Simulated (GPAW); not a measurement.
# S K ELNES/XANES of NaYS2 (R-3m) from DFT, part 3 of 3

What does one-electron theory with a core hole give for the S K edge of NaYS2 (R-3m)?

GPAW 26.7.0; X-ray absorption from dipole matrix elements to empty bands, plane-wave PAW LDA.

So far. Step 5 (Spectrum with FCH, S atom 2): The hole costs E(hole) − E(ground) = 2468.04 eV, and the lowest empty level of the hole cell on the spectrum's mesh lies at 5.82 eV, which puts the zero at 2473.85 eV. One term is added: -16.82 eV, since the hole is spin-paired here and a spin-polarised one costs that much less in the free atom (computed apart). The photon energy is then 2457.03 eV.

## Step 8: Spectrum with FCH, S atom 2

A smaller cell brings the holes closer; here they are 4.0 Å apart.

Changed against the first core-hole run: supercell atoms from 12 to 4; the field's mesh follows (2×2×2 to 4×4×4).

xas.py reads:

```python
import numpy as np
from ase import Atoms
from ase.parallel import parprint, paropen
from gpaw import GPAW, PW, FermiDirac, Mixer, MixerDif, setup_paths
from gpaw.test import gen
setup_paths.insert(0, '.')
gen('S', name='fch1s', xcname='LDA', corehole=(1, 0, 1), write_xml=True)
from gpaw.mpi import world
world.barrier()

atoms = Atoms('YS2Na',
    cell=[[-1.9802, 3.42980701, 0],
     [1.9802, 3.42980701, 0],
     [-1.9802, -1.143269, -6.62233333]],
    scaled_positions=[[0.5, 0, 0.5],
     [0.7574, 0.4852, 0.7278],
     [0.2426, 0.5148, 0.2722],
     [0, 0, 0]],
    pbc=True)
atoms.calc = calc = GPAW(legacy_gpaw=True, mode=PW(500), xc='LDA', setups={1: 'fch1s'},
    kpts={'size': (4, 4, 4), 'gamma': True}, occupations=FermiDirac(0.02),
    charge=0, mixer=Mixer(0.1, 5, 50), maxiter=150,
    convergence={'density': 0.0001}, txt='scf.txt')
energy = atoms.get_potential_energy() + calc.get_reference_energy()
ef = calc.get_fermi_level()
out = dict(energy=energy, fermi=ef, forces=atoms.get_forces().tolist())
parprint(f'all-electron energy {energy:.4f} eV, Fermi level {ef:.4f} eV')
ev = np.array([[calc.get_eigenvalues(k, s) for k in range(len(calc.get_ibz_k_points()))] for s in range(calc.get_number_of_spins())])
out['homo'], out['lumo'], out['counts'] = ev[ev < ef].max(), ev[ev > ef].min(), sorted(set((ev < ef).sum((0, 2)).tolist()))
out['filled'] = (ev[:, 0] < ef).sum(1).tolist()

from ase.units import Ha
from gpaw.xas import dipole_matrix_elements
nb = int(calc.get_number_of_electrons() / 2) + 62
top, nb = nb, nb + 8 + nb // 12
nscf = calc.fixed_density(kpts={'size': (5, 5, 5), 'gamma': True}, nbands=nb,
    convergence={'bands': top, 'eigenstates': 1e-5}, maxiter=60, txt='nscf.txt')
cell = atoms.cell.array
ops = [cell.T @ U.T @ np.linalg.inv(cell.T) for U in nscf.wfs.kd.symmetry.op_scc]
filled = [15]  # bands filled in the ground state, by spin
E = np.arange(-6, 34, 0.1)
fwhm = np.interp(E, [4, 25], [0.9, 3.5])
Y, X, zero, highest = 0, 0, 1e9, 1e9
for spin in range(nscf.get_number_of_spins()):
    wfs = nscf.wfs
    A = dipole_matrix_elements(wfs.setups[1])
    eps = np.zeros((wfs.kd.nibzkpts, nb))
    d = np.zeros((3, A.shape[1], wfs.kd.nibzkpts, nb), complex)
    for kpt in wfs.kpt_u:
        if kpt.s == spin and 1 in kpt.P_ani:
            eps[kpt.k] = kpt.eps_n * Ha
            d[:, :, kpt.k] = (kpt.weight * wfs.nspins / 2) ** 0.5 * np.inner(A, kpt.P_ani[1])
    world.sum(eps)
    world.sum(d)
    T = np.einsum('amkn,bmkn->abkn', d, d.conj()).real
    T = sum(np.einsum('ai,ijkn,bj->abkn', R, T, R) for R in ops) / len(ops)
    empty = np.ones_like(eps, bool) & (np.arange(nb) >= filled[spin])
    zero, highest = min(zero, eps[empty].min()), min(highest, eps[:, top - 1].min())
    lines = [(eps, T, empty)] if spin == 0 else lines + [(eps, T, empty)]
for eps, T, empty in lines:
    f = np.einsum('aakn->akn', T).reshape(3, -1)
    x = eps.ravel() - zero
    w = np.interp(x, E, fwhm) / 2.35482
    g = np.exp(-0.5 * ((E[:, None] - x) / w) ** 2) / (w * (2 * np.pi) ** 0.5)
    Y = Y + (f * empty.ravel()) @ g.T
    X = X + (f * ~empty.ravel()) @ g.T
out.update(E=E.round(2).tolist(), xas=Y.tolist(), xes=X.tolist(), zero=zero, valid=highest - zero, nk=len(eps), nb=nb)
for i in range(0, len(E), 10):
    parprint(f'{E[i]:7.2f}', *(f'{v:10.3e}' for v in Y[:, i]))
import json
with paropen('out.json', 'w') as f:
    json.dump(out, f)
```

Started as:

```console
$ OMP_NUM_THREADS=1 mpirun -n 4 gpaw python xas.py
```

Numbers of over 12 decimals in the logs are rounded to 6 here.

Output:

```text
Input parameters:
  convergence: {density: 0.0001}
  kpts: {gamma: True,
         size: (4, 4, 4)}
  maxiter: 150
  mixer: {backend: pulay,
          beta: 0.1,
          method: separate,
          nmaxold: 5,
          weight: 50}
  mode: {ecut: 500.0,
         name: pw}
  occupations: {fixmagmom: False,
                name: fermi-dirac,
                width: 0.02}
  setups: {1: fch1s}

Initialize ...

[...]
warnings.warn('Using symmetrized grid: ({},{},{}).\n'.format(*N_c))
<dir> UserWarning: Initial realspace grid (21,21,40) inconsistent with symmetries.
  warnings.warn(
<dir> UserWarning: Using symmetrized grid: (40,40,40).

  warnings.warn('Using symmetrized grid: ({},{},{}).\n'.format(*N_c))
all-electron energy -115591.4904 eV, Fermi level 4.8955 eV
[...]
32.00  2.021e-06  2.021e-06  2.071e-06
  33.00  1.934e-06  1.934e-06  2.272e-06
[key lines of the parts left out:]
Converged after 16 iterations.
Dipole moment: (-0.084742, -0.187583, -0.431534) |e|*Ang
Free energy:    -40.757413
Fermi level: 4.89547
```

It took 48 s on 4 MPI ranks of Intel Xeon 6975P-C (Granite Rapids), shared host; peak memory 0.37 GiB; 3.2 min of CPU time.

These settings depart from the first run's and aren't meant as converged.

Against the first run the r.m.s. difference is 10 %. The highest intensity below 16 eV goes from 6.0 eV (1.77) to 6.0 eV (2.16).

```
E (eV)  first run  this run
  -2.0       0.00      0.00
  -0.5       0.04      0.02
   1.0       0.69      0.75
   2.5       1.02      1.03
   4.0       1.34      1.30
   5.5       1.72      1.88
   7.0       1.42      1.19
   8.5       0.88      0.86
  10.0       0.71      0.65
  11.5       0.93      0.95
  13.0       0.85      0.99
  14.5       0.99      1.00
  16.0       0.95      0.94
  17.5       0.72      0.74
  19.0       0.83      0.82
  20.5       0.92      0.91
  22.0       0.83      0.86
  23.5       0.85      0.85
  25.0       1.05      1.04
  26.5       1.21      1.23
  28.0       1.14      1.11
  29.5       0.91      0.87
  31.0       0.77      0.79
```

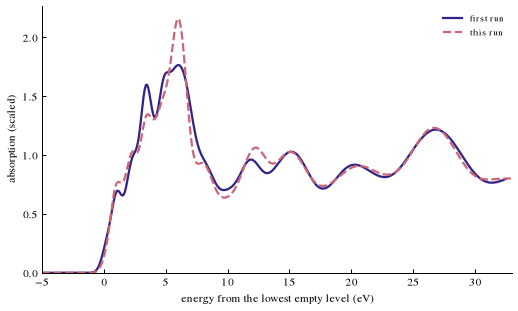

This run beside the first core-hole run.

## Step 9: With and without the hole

Both curves are counted from their own zero, so only the shift of weight within the empty states shows.

```
E (eV)  no hole   FCH
  -2.0     0.00  0.00
  -1.0     0.00  0.00
   0.0     0.11  0.20
   1.0     0.38  0.69
   2.0     0.76  0.84
   3.0     0.68  1.30
   4.0     1.34  1.34
   5.0     1.18  1.70
   6.0     1.57  1.77
   7.0     1.92  1.42
   8.0     1.40  0.98
   9.0     1.25  0.77
  10.0     0.77  0.71
  11.0     0.77  0.83
  12.0     1.04  0.96
  13.0     1.16  0.85
  14.0     0.89  0.92
  15.0     0.79  1.03
  16.0     0.91  0.95
  17.0     0.97  0.77
  18.0     0.88  0.72
  19.0     0.80  0.83
  20.0     0.83  0.91
  21.0     0.85  0.90
  22.0     0.78  0.83
  23.0     0.69  0.82
  24.0     0.68  0.90
  25.0     0.80  1.05
  26.0     1.02  1.18
  27.0     1.23  1.22
  28.0     1.27  1.14
  29.0     1.13  0.99
  30.0     0.91  0.84
  31.0     0.75  0.77
  32.0     0.70  0.78
```

With each curve scaled to its own mean, the area from −2 to 6 eV with the hole is 6.9 against 5.1, and the centre of weight from −1 to 20 eV moves by -0.5 eV: the hole pulls the absorber's empty states down.

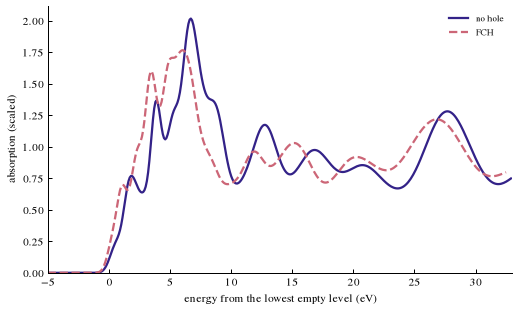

The S K edge with and without the core hole, each from its own zero; the highest intensity below 16 eV lies at 6.0 eV with the hole.

## Step 10: Outcome

- absorber and edge: S K, atom 2 of the ground-state input (counted from 1)
- surroundings: 3 Y at 2.74 Å and 3 Na at 2.91 Å (distorted octahedral, site symmetry 3m)
- highest intensity below 16 eV: 6.0 eV above the zero, height 1.77
- photon energy of the zero, with the added terms: 2457.0 eV (raw 2473.9 eV; LDA puts this hole about 9 eV below PBE, itself good to a few eV)

The S K edge of atom 2, with 3 Y at 2.74 Å and 3 Na at 2.91 Å (distorted octahedral, site symmetry 3m), has its highest intensity of the first 16 eV at 6.0 eV above the zero, near 2463 eV in photon energy (LDA puts this hole about 9 eV below PBE, itself good to a few eV), 1.8 times the mean level of the first 20 eV (Gaussian full width 0.9 eV up to 4 eV, rising linearly to 3.5 eV at 25 eV). With each curve scaled to its own mean, the area from −2 to 6 eV with the hole is 6.9 against 5.1, and the centre of weight from −1 to 20 eV moves by -0.5 eV: the hole pulls the absorber's empty states down. Changing the core hole from full to half alters the shape by 10 % r.m.s., a modest effect on the whole. A cell with holes 4.0 Å apart changes the curve by 10 % r.m.s. (10 % after the best shift). At the S K edge of atom 2 polarisation matters most near 3.2 eV, where the curves differ by 0.9 on this scale. The mesh is coarse (0.37 Å⁻¹ between points), so small maxima may be mesh ripples. The structure is a published determination, not relaxed.

[Banner, clock and machine lines of the logs are left out without a mark of their own.]

[Logs are printed without paths, hosts, clocks, repeated set-up lines and the standing remarks that a program may print on its own settings, such as how far it seeks lower states.]

[Hosts, paths, dates, database ids (printed as entryN), source tags and the programs' standing remarks are cut or masked in the printed files.]

[Lists of maxima count a maximum above −3 eV only where it reaches 4 % of the highest in the window and stands out from its surroundings by 2 % of it (1.5 % where it reaches 55 %); shoulders and weaker maxima are passed over, and of the rest the first, up to two pre-edge ones and the few strongest are named.]
